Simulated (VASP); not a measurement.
## A VASP study of Mg (Magnesium) (PBE + D3(BJ)): structure first, properties next

Aim: relax Mg (Magnesium) with PBE + D3(BJ), compute its properties on that cell and hold them against experiment. The steps: relaxing cell and atoms (PBE + D3(BJ)), second relaxation, density, ELF and potential (PBE + D3(BJ)), bands along the symmetry lines (PBE + D3(BJ)), total and projected DOS (PBE + D3(BJ)), volume scan with PBE + D3(BJ), fit for PBE + D3(BJ), zone-centre phonons (PBE + D3(BJ)) and optical spectrum (PBE + D3(BJ)). The start is a cell from a database of measured crystal structures.

Program: VASP 6.6.1. Level of theory: PBE with D3(BJ); plane waves and PAW (Mg). Results are calculated unless marked as measured.

**Measured values to reproduce.**

For Mg, hcp (bulk crystal), “Theoretical and Experimental Research of Hydrogen Solid Solution in Mg and Mg-Al System” (2022, pmc:8911465) quotes earlier work: lattice constant c (c, literature experimental value) 5.213 Å [literature experimental value quoted for comparison; measurement temperature not stated].

Report form: the programs' logs are mostly left out.

**1. The structure**

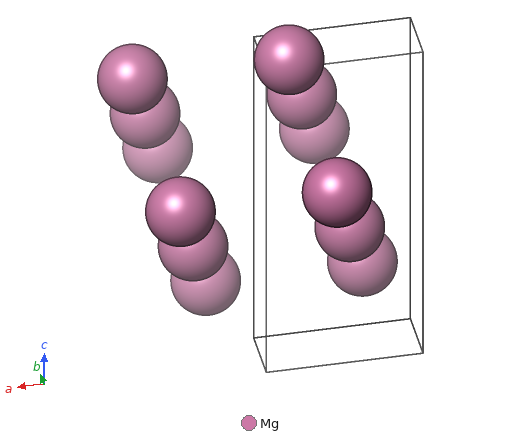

Start, viewed from a free direction; magnesium pink. 2×3×1 cells are drawn.

Structure file:

```cif
data_structure
_symmetry_space_group_name_H-M 'P6_3/mmc'
_symmetry_Int_Tables_number 194
_cell_length_a 3.2093
_cell_length_b 3.2093
_cell_length_c 5.2103
_cell_angle_alpha 90.000
_cell_angle_beta 90.000
_cell_angle_gamma 120.000
_cell_volume 46.47
loop_
_atom_site_label
_atom_site_type_symbol
_atom_site_symmetry_multiplicity
_atom_site_Wyckoff_symbol
_atom_site_fract_x
_atom_site_fract_y
_atom_site_fract_z
_atom_site_occupancy
Mg1 Mg 2 c 0.33333 0.66667 0.25000 1
```

**2. Relaxing cell and atoms (PBE + D3(BJ))**

Properties are meant for the cell that this level of theory prefers, so cell and atoms are relaxed first (ISIF = 3) until forces and stress are small; EDIFFG sets the threshold. PBE, the usual starting point, adds the gradient of the density. A dispersion term adds the long-range attraction that semilocal functionals lack. D3 with Becke-Johnson damping keeps a finite attraction at short range.

Input file INCAR:

```
SYSTEM = Mg
PREC = Accurate
ENCUT = 400
EDIFF = 1E-06
NELM = 100
ISMEAR = 1
SIGMA = 0.2
LREAL = .FALSE.
ALGO = Normal
GGA = PE
IVDW = 12
NBANDS = 8
LORBIT = 11
LWAVE = .FALSE.
LCHARG = .FALSE.
KPAR = 2
IBRION = 2
NSW = 60
ISIF = 3
EDIFFG = -0.01
```

Input file POSCAR:

```
Mg
1.0
    3.2093000000      0.0000000000      0.0000000000
   -1.6046500000      2.7793353284      0.0000000000
    0.0000000000      0.0000000000      5.2103000000
Mg
2
Direct
    0.3333333333      0.6666666667      0.2500000000
    0.6666666667      0.3333333333      0.7500000000
```

Input file KPOINTS:

```
Automatic mesh
0
Gamma
10 10 5
0 0 0
```

PAW data sets: Mg (PBE family, release 64).

On the command line:

```bash
mpirun -np 2 vasp_std
```

Elapsed: 6.6 s, on 2 MPI ranks of Intel Xeon 6975P-C (Granite Rapids), shared host; peak memory 0.3 GiB; 12 s of CPU time.

The k-mesh is coarse for a metal. Dispersion corrections of this kind ignore metallic screening and tend to overbind metals. The run keeps the 24 symmetry operations of its start, so it cannot find a distortion of lower symmetry.

Step by step:

| step | energy less that of the first step (eV) | largest force (eV/Å) | pressure (GPa) | volume (Å³) |
| --- | --- | --- | --- | --- |
| 1 | 0.0000 | 0.0000 | -2.41 | 46.47 |
| 2 | -0.0250 | 0.0000 | -0.68 | 44.16 |
| 3 | -0.0273 | 0.0000 | 0.07 | 43.32 |
| 4 | -0.0273 | 0.0000 | 0.13 | 43.26 |
| 5 | -0.0284 | 0.0000 | 0.12 | 43.28 |
| 6 | -0.0291 | 0.0000 | 0.11 | 43.32 |
| 7 | -0.0292 | 0.0000 | -0.01 | 43.45 |

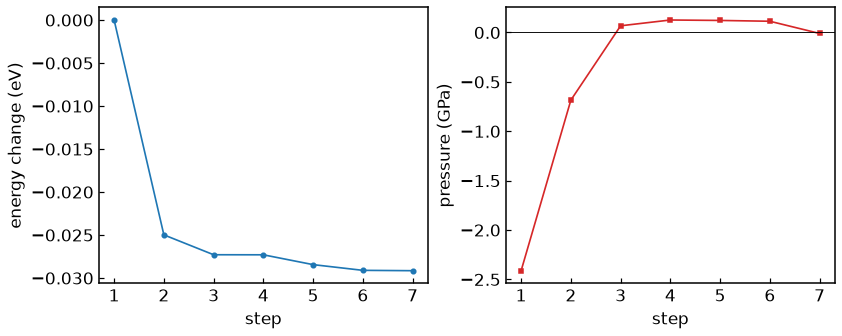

Energy and pressure along the relaxation.

| conventional cell, symmetrised | before | after | change |
| --- | --- | --- | --- |
| a (Å) | 3.209 | 3.107 | -3.2 % |
| b (Å) | 3.209 | 3.107 | -3.2 % |
| c (Å) | 5.210 | 5.196 | -0.3 % |
| volume (Å³/atom) | 23.24 | 21.73 | -6.5 % |

Final coordinates:

```xyz
2
Lattice="3.1074 0.0000 0.0000 -1.5537 2.6911 0.0000 0.0000 0.0000 5.1960" Properties=species:S:1:pos:R:3 pbc="T T T"
Mg    0.0000    1.7941    1.2990
Mg    1.5537    0.8970    3.8970
```

Numbers from this step:

- electrons: 4
- bands: 8
- irreducible k-points: 42
- symmetry operations: 24
- free energy (TOTEN): -3.592 eV
- energy at zero smearing: -3.591 eV
- Fermi energy: 2.982 eV
- pressure: -0.01009 GPa
- metallic: yes
- SCF cycles over all ionic steps: 33

It ends with forces that vanish by symmetry and a pressure of -0.01 GPa. The volume lies -6.5 % from that of the database's start, which holds the thermal and zero-point expansion of its experiment.

**3. Second relaxation**

The basis stayed that of the start cell while the cell moved. A rerun from the cell reached resets it; the error of the finite cutoff stays.

INCAR is that of step 2.

Input file POSCAR:

```
Mg
1.0
    3.1073943345      0.0000000000      0.0000000000
   -1.5536971672      2.6910824333      0.0000000000
    0.0000000000      0.0000000000      5.1960078303
Mg
2
Direct
    0.3333333333      0.6666666667      0.2500000000
    0.6666666667      0.3333333333      0.7500000000
```

KPOINTS is that of step 2.

On the command line:

```bash
mpirun -np 2 vasp_std
```

It took 2.2 s on 2 MPI ranks; peak memory 0.27 GiB; 3.5 s of CPU time.

Little changed from the start: no atom moved by 0.005 Å and no cell edge by 0.1 %.

Numbers from this step:

```
pressure                        : -0.01004 GPa
SCF cycles over all ionic steps : 9
```

It ends with forces that vanish by symmetry and a pressure of -0.01 GPa. The volume moved by under 0.01 %: the run met its threshold at the first step.

**4. Density, ELF and potential (PBE + D3(BJ))**

The relaxed cell gets a fresh self-consistent run, on a basis set for its own volume, to fix the density and to check the remaining stress.

Edit INCAR of step 3 so:

```diff
@@ -14,7 +14,5 @@
 LWAVE = .FALSE.
-LCHARG = .FALSE.
-KPAR = 2
-IBRION = 2
-NSW = 60
-ISIF = 3
-EDIFFG = -0.01
+LCHARG = .TRUE.
+ISIF = 2
+LELF = .TRUE.
+LVHAR = .TRUE.
```

POSCAR is that of step 3.

KPOINTS is that of step 3.

On the command line:

```bash
mpirun -np 2 vasp_std
```

The job ended after 2.2 s (2 MPI ranks; peak memory 0.24 GiB).

This step gave:

- SCF cycles: 9

Valence electrons inside each PAW sphere by angular momentum. Sphere charges, by row:

| atom | s (e) | p (e) | d (e) | tot (e) |
| --- | --- | --- | --- | --- |
| Mg1 | 0.213 | 0.136 | 0.013 | 0.361 |
| Mg2 | 0.213 | 0.136 | 0.013 | 0.361 |

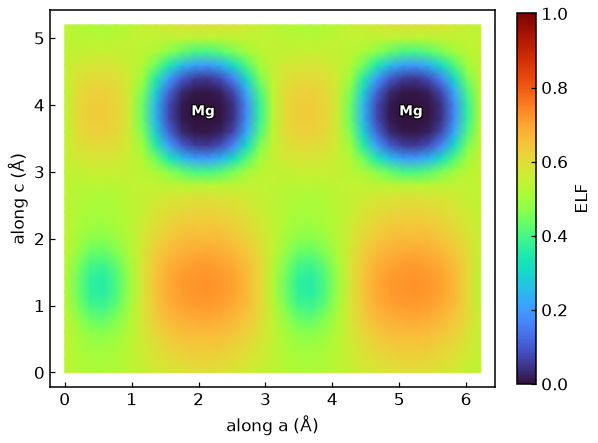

ELF in the ac plane at fractional y = 0.333, with atoms of Mg within 0.2 Å of it. It is the smooth field of the valence electrons, not physical close to the nuclei.

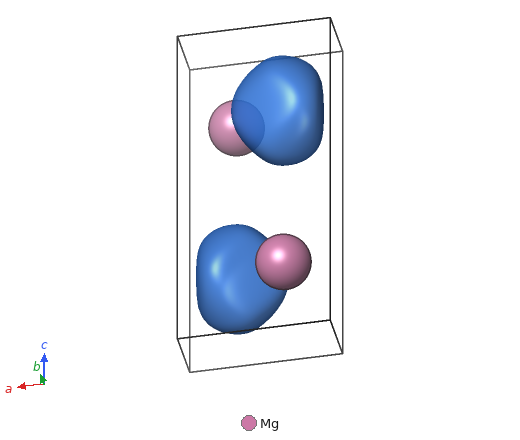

Surface of ELF = 0.64.

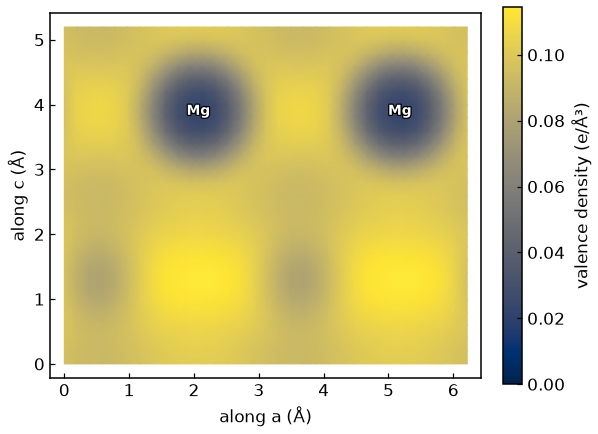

Valence density in the ac plane at fractional y = 0.333, with atoms of Mg within 0.2 Å of it. It is the smooth field of the valence electrons, not physical close to the nuclei.

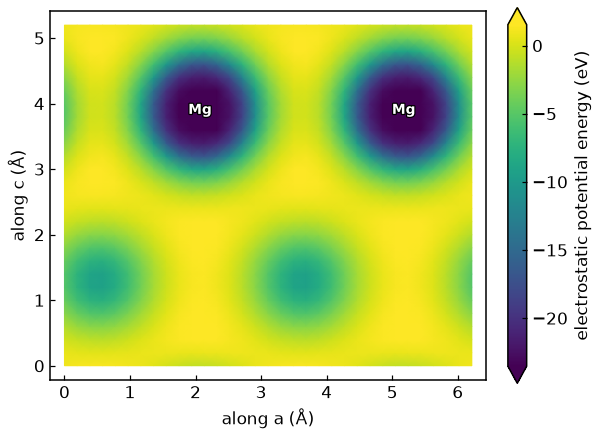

Electrostatic potential energy in the ac plane at fractional y = 0.333, with atoms of Mg within 0.2 Å of it. With pseudopotentials it is smooth inside the atoms' cores, unlike the true potential.

In this run the pressure is -0.01 GPa, small enough to go on.

**5. Bands along the symmetry lines (PBE + D3(BJ))**

The mesh alone shows little of the dispersion and can miss band extrema, so KPOINTS_OPT adds a path through the symmetry points after the self-consistent cycle.

Input file INCAR:

```
SYSTEM = Mg
PREC = Accurate
ENCUT = 400
EDIFF = 1E-06
NELM = 100
ISMEAR = 1
SIGMA = 0.2
LREAL = .FALSE.
ALGO = Normal
GGA = PE
IVDW = 12
NBANDS = 14
LORBIT = 11
LWAVE = .FALSE.
LCHARG = .FALSE.
KPAR = 2
```

POSCAR is that of step 4.

KPOINTS is that of step 4.

Input file KPOINTS_OPT:

```
Line mode
16
Line-mode
Reciprocal
  0.00000000   0.00000000   0.00000000 GAMMA
  0.50000000   0.00000000   0.00000000 M

  0.50000000   0.00000000   0.00000000 M
  0.33333333   0.33333333   0.00000000 K

  0.33333333   0.33333333   0.00000000 K
  0.00000000   0.00000000   0.00000000 GAMMA

  0.00000000   0.00000000   0.00000000 GAMMA
  0.00000000   0.00000000   0.50000000 A

  0.00000000   0.00000000   0.50000000 A
  0.50000000   0.00000000   0.50000000 L

  0.50000000   0.00000000   0.50000000 L
  0.33333333   0.33333333   0.50000000 H

  0.33333333   0.33333333   0.50000000 H
  0.00000000   0.00000000   0.50000000 A

  0.50000000   0.00000000   0.50000000 L
  0.50000000   0.00000000   0.00000000 M

  0.33333333   0.33333333   0.00000000 K
  0.33333333   0.33333333   0.50000000 H
```

On the command line:

```bash
mpirun -np 2 vasp_std
```

Wall time 6.6 s (2 MPI ranks); peak memory 0.3 GiB.

This step gave:

```
bands    : 14
pressure : -0.009906 GPa
```

The electronic bands at the labelled points (eV, zero at the Fermi level; # counts the bands kept):

| point | #1 | #2 | #3 | #4 | #5 | #6 |
| --- | --- | --- | --- | --- | --- | --- |
| Γ | -7.23 | -1.98 | -1.57 | 11.53 | 11.53 | 11.83 |
| M | -2.22 | -2.12 | 2.65 | 2.93 | 3.19 | 3.67 |
| K | -0.65 | -0.52 | -0.52 | 4.20 | 4.20 | 4.23 |
| Γ | -7.23 | -1.98 | -1.57 | 11.53 | 11.53 | 11.83 |
| A | -5.84 | -5.84 | 4.69 | 4.69 | 12.25 | 12.25 |
| L | -1.18 | -1.18 | -0.43 | -0.43 | 8.12 | 8.12 |
| H | 0.21 | 0.21 | 0.63 | 0.63 | 1.76 | 1.76 |
| A | -5.84 | -5.84 | 4.69 | 4.69 | 12.25 | 12.25 |
| jump to L | -1.18 | -1.18 | -0.43 | -0.43 | 8.12 | 8.12 |
| M | -2.22 | -2.12 | 2.65 | 2.93 | 3.19 | 3.67 |
| jump to K | -0.65 | -0.52 | -0.52 | 4.20 | 4.20 | 4.23 |
| H | 0.21 | 0.21 | 0.63 | 0.63 | 1.76 | 1.76 |

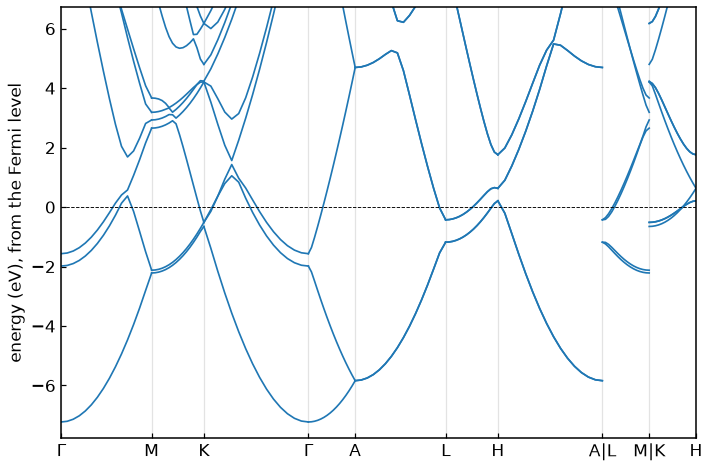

Electronic bands along the path.

There is no gap at this level.

Of the bands kept, 4 cross the Fermi level on this path.

**6. Total and projected DOS (PBE + D3(BJ))**

Here the states are counted by energy and projected on the atoms. The mesh is finer than in the run before.

Edit INCAR of step 5 so:

```diff
@@ -5,3 +5,3 @@
 NELM = 100
-ISMEAR = 1
+ISMEAR = -5
 SIGMA = 0.2
@@ -16 +16,2 @@
 KPAR = 2
+NEDOS = 2001
```

POSCAR is that of step 5.

Input file KPOINTS:

```
Automatic mesh
0
Gamma
15 15 8
0 0 0
```

On the command line:

```bash
mpirun -np 2 vasp_std
```

The job ended after 7.4 s (2 MPI ranks; peak memory 0.34 GiB; 14 s of CPU time).

With tetrahedra the forces and stress of a metal are not exact derivatives of the energy.

Numbers from this step:

| Quantity | Value |
| --- | --- |
| SCF cycles | 10 |
| irreducible k-points | 135 |
| free energy (TOTEN) | -3.590 eV |
| Fermi energy | 2.927 eV |
| pressure | -0.2359 GPa |
| DOS at the Fermi level | 0.6603 states/eV/cell |

The density of states has structure finer than the step of the table below, so its rows give means over 1 eV, whole bins alone (the curve runs from -9.16 to 7.91 eV). Peaks (eV: height): total 0.9: 1.16, 2.7: 1.12, 3.7: 1.26, 7.5: 1.31; Mg p -1.2: 0.0979, 0.9: 0.103, 2.7: 0.104, 3.7: 0.13; Mg s 0.7: 0.0851, 2.5: 0.0773, 3.6: 0.0842, 6.6: 0.0887.

States under -9.2 eV and over 7.9 eV are left out. The density of states by energy, zero at the Fermi level; means over each step; values in states/eV/cell:

| energy (eV) | total | Mg p | Mg s | Mg d |
| --- | --- | --- | --- | --- |
| -8 | 0 | 0 | 0 | 0 |
| -7 | 0.0998 | 7.3e-4 | 0.0178 | 0 |
| -6 | 0.316 | 0.00636 | 0.0520 | 0 |
| -5 | 0.443 | 0.0157 | 0.0654 | 6.9e-4 |
| -4 | 0.545 | 0.0275 | 0.0710 | 0.00159 |
| -3 | 0.646 | 0.0429 | 0.0707 | 0.00324 |
| -2 | 0.745 | 0.0645 | 0.0601 | 0.00524 |
| -1 | 0.842 | 0.0851 | 0.0526 | 0.00888 |
| 0 | 0.702 | 0.0637 | 0.0524 | 0.0132 |
| 1 | 1.02 | 0.0898 | 0.0710 | 0.0272 |
| 2 | 0.917 | 0.0855 | 0.0576 | 0.0298 |
| 3 | 0.995 | 0.0945 | 0.0689 | 0.0362 |
| 4 | 1.10 | 0.111 | 0.0652 | 0.0488 |
| 5 | 1.06 | 0.105 | 0.0531 | 0.0588 |
| 6 | 1.11 | 0.103 | 0.0740 | 0.0673 |
| 7 | 1.22 | 0.125 | 0.0859 | 0.0762 |

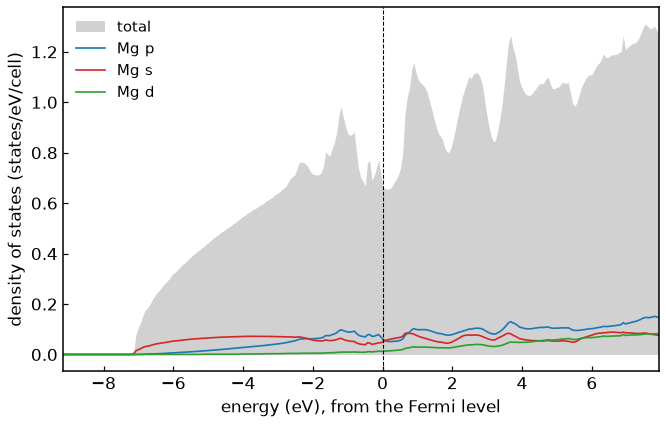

Density of states, plotted against energy.

The finer mesh and the other smearing move the Fermi level by -0.05 eV from the 10×10×5 run, one measure of the sampling error in the zero of the bands above.

**7. Volume scan with PBE + D3(BJ)**

An equation of state needs energies on both sides of the minimum, all on one mesh and cutoff.

Input file INCAR:

```
SYSTEM = Mg
PREC = Accurate
ENCUT = 400
EDIFF = 1E-06
NELM = 100
ISMEAR = 1
SIGMA = 0.2
LREAL = .FALSE.
ALGO = Normal
GGA = PE
IVDW = 12
NBANDS = 8
LORBIT = 11
LWAVE = .FALSE.
LCHARG = .FALSE.
KPAR = 2
ISIF = 2
```

Input file POSCAR:

```
Mg
1.0
    3.0439603244      0.0000000000      0.0000000000
   -1.5219801621      2.6361469691      0.0000000000
    0.0000000000      0.0000000000      5.0899370913
Mg
2
Direct
    0.3333333333      0.6666666667      0.2500000000
    0.6666666667      0.3333333333      0.7500000000
```

Input file KPOINTS:

```
Automatic mesh
0
Gamma
10 10 5
0 0 0
```

On the command line:

```bash
mpirun -np 2 vasp_std
```

Wall time 2 s (2 MPI ranks); peak memory 0.27 GiB.

The scan keeps the cell's shape and the fractional positions fixed.

This step gave:

```
SCF cycles           : 9
bands                : 8
irreducible k-points : 42
free energy (TOTEN)  : -3.570 eV
Fermi energy         : 3.336 eV
pressure             : 2.803 GPa
```

The pressure here is 2.80 GPa.

**8. Volume scan with PBE + D3(BJ) (run 2)**

INCAR is that of step 7.

Input file POSCAR:

```
Mg
1.0
    3.0653973710      0.0000000000      0.0000000000
   -1.5326986854      2.6547119960      0.0000000000
    0.0000000000      0.0000000000      5.1257828998
Mg
2
Direct
    0.3333333333      0.6666666667      0.2500000000
    0.6666666667      0.3333333333      0.7500000000
```

KPOINTS is that of step 7.

On the command line:

```bash
mpirun -np 2 vasp_std
```

The job ended after 2.2 s (2 MPI ranks; peak memory 0.26 GiB).

This step gave:

```yaml
free_energy_toten: -3.582 eV
energy_at_zero_smearing: -3.582 eV
fermi_energy: 3.213 eV
pressure: 1.770 GPa
```

The pressure falls from 2.80 to 1.77 GPa.

The run ends at a pressure of 1.77 GPa.

**9. Volume scan with PBE + D3(BJ) (run 3)**

INCAR is that of step 8.

Input file POSCAR:

```
Mg
1.0
    3.0865387106      0.0000000000      0.0000000000
   -1.5432693552      2.6730209332      0.0000000000
    0.0000000000      0.0000000000      5.1611342438
Mg
2
Direct
    0.3333333333      0.6666666667      0.2500000000
    0.6666666667      0.3333333333      0.7500000000
```

KPOINTS is that of step 8.

On the command line:

```bash
mpirun -np 2 vasp_std
```

Elapsed: 2 s, on 2 MPI ranks; peak memory 0.26 GiB; 3.1 s of CPU time.

The pressure falls from 1.77 to 0.84 GPa.

The run ends at a pressure of 0.84 GPa.

**10. Volume scan with PBE + D3(BJ) (run 4)**

INCAR is that of step 9.

Input file POSCAR:

```
Mg
1.0
    3.1073943345      0.0000000000      0.0000000000
   -1.5536971672      2.6910824333      0.0000000000
    0.0000000000      0.0000000000      5.1960078303
Mg
2
Direct
    0.3333333333      0.6666666667      0.2500000000
    0.6666666667      0.3333333333      0.7500000000
```

KPOINTS is that of step 9.

On the command line:

```bash
mpirun -np 2 vasp_std
```

Elapsed: 2.2 s, on 2 MPI ranks; peak memory 0.27 GiB.

The pressure falls from 0.84 to -0.01 GPa.

The run ends at a pressure of -0.01 GPa.

**11. Volume scan with PBE + D3(BJ) (run 5)**

INCAR is that of step 10.

Input file POSCAR:

```
Mg
1.0
    3.1279737047      0.0000000000      0.0000000000
   -1.5639868523      2.7089046907      0.0000000000
    0.0000000000      0.0000000000      5.2304194810
Mg
2
Direct
    0.3333333333      0.6666666667      0.2500000000
    0.6666666667      0.3333333333      0.7500000000
```

KPOINTS is that of step 10.

On the command line:

```bash
mpirun -np 2 vasp_std
```

Wall time 2.2 s (2 MPI ranks); peak memory 0.26 GiB; 3.4 s of CPU time.

The pressure falls from -0.01 to -0.78 GPa.

The run ends at a pressure of -0.78 GPa.

**12. Volume scan with PBE + D3(BJ) (run 6)**

INCAR is that of step 11.

Input file POSCAR:

```
Mg
1.0
    3.1482857914      0.0000000000      0.0000000000
   -1.5741428956      2.7264954738      0.0000000000
    0.0000000000      0.0000000000      5.2643841956
Mg
2
Direct
    0.3333333333      0.6666666667      0.2500000000
    0.6666666667      0.3333333333      0.7500000000
```

KPOINTS is that of step 11.

On the command line:

```bash
mpirun -np 2 vasp_std
```

The job ended after 2.4 s (2 MPI ranks; peak memory 0.28 GiB).

The pressure falls from -0.78 to -1.47 GPa.

The run ends at a pressure of -1.47 GPa.

**13. Volume scan with PBE + D3(BJ) (run 7)**

A prediction first. A parabola through the 6 pressures of evenly scaled cells so far, P = -0.01 -40.3 t +83 t² GPa with t = ln(V/V₁) and V₁ the volume at scale 1, gives -2.08 GPa at t = +0.0583.

INCAR is that of step 12.

Input file POSCAR:

```
Mg
1.0
    3.1683391078      0.0000000000      0.0000000000
   -1.5841695538      2.7438621552      0.0000000000
    0.0000000000      0.0000000000      5.2979162092
Mg
2
Direct
    0.3333333333      0.6666666667      0.2500000000
    0.6666666667      0.3333333333      0.7500000000
```

KPOINTS is that of step 12.

On the command line:

```bash
mpirun -np 2 vasp_std
```

It took 2.2 s on 2 MPI ranks; peak memory 0.29 GiB; 3.6 s of CPU time.

The pressure falls from -1.47 to -2.09 GPa. The parabola predicted -2.08 GPa, +0.01 GPa off.

**14. Comparing the runs**

Times are for 2 MPI ranks of Intel Xeon 6975P-C (Granite Rapids), shared host. The runs compared:

| no. | volume scale | energy above the lowest point (meV/atom) | pressure (GPa) | time | memory (GiB) |
| --- | --- | --- | --- | --- | --- |
| 1 | 0.94 | 10.61 | 2.803 | 2 s | 0.27 |
| 2 | 0.96 | 4.49 | 1.770 | 2.2 s | 0.26 |
| 3 | 0.98 | 1.04 | 0.8351 | 2 s | 0.26 |
| 4 | 1 | 0 | -0.01004 | 2.2 s | 0.27 |
| 5 | 1.02 | 1.15 | -0.7753 | 2.2 s | 0.26 |
| 6 | 1.04 | 4.27 | -1.468 | 2.4 s | 0.28 |
| 7 | 1.06 | 9.17 | -2.094 | 2.2 s | 0.29 |

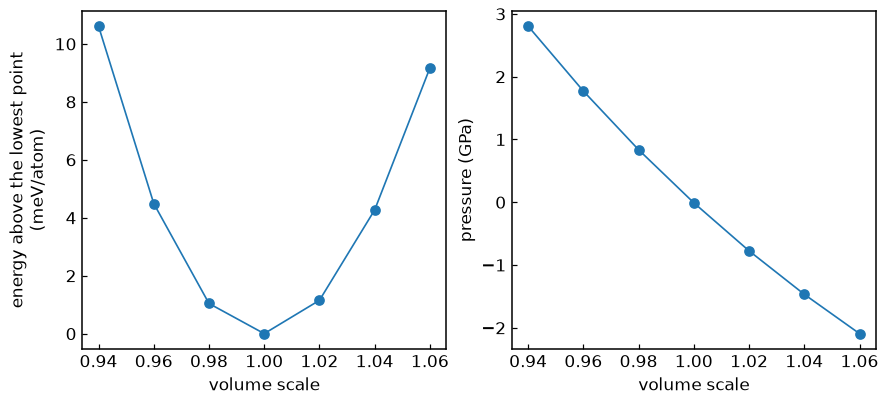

The series as plots.

(Part 1 of 2 ends here.)

[Lines on the potential files, build, host, timing and source positions are cut from VASP's logs without a mark.]

[Logs are printed without paths, hosts, clocks, repeated set-up lines and the standing remarks that a program may print on its own settings, such as how far it seeks lower states.]

[Hosts, paths, dates, database ids (printed as entryN), source tags and the programs' standing remarks are cut or masked in the printed files.]

[A measured line is paired with the nearest computed mode of its activity, which favours agreement.]

[In band tables of VASP the shares of atoms and orbitals are scaled to a sum of 1 inside the atoms' spheres.]
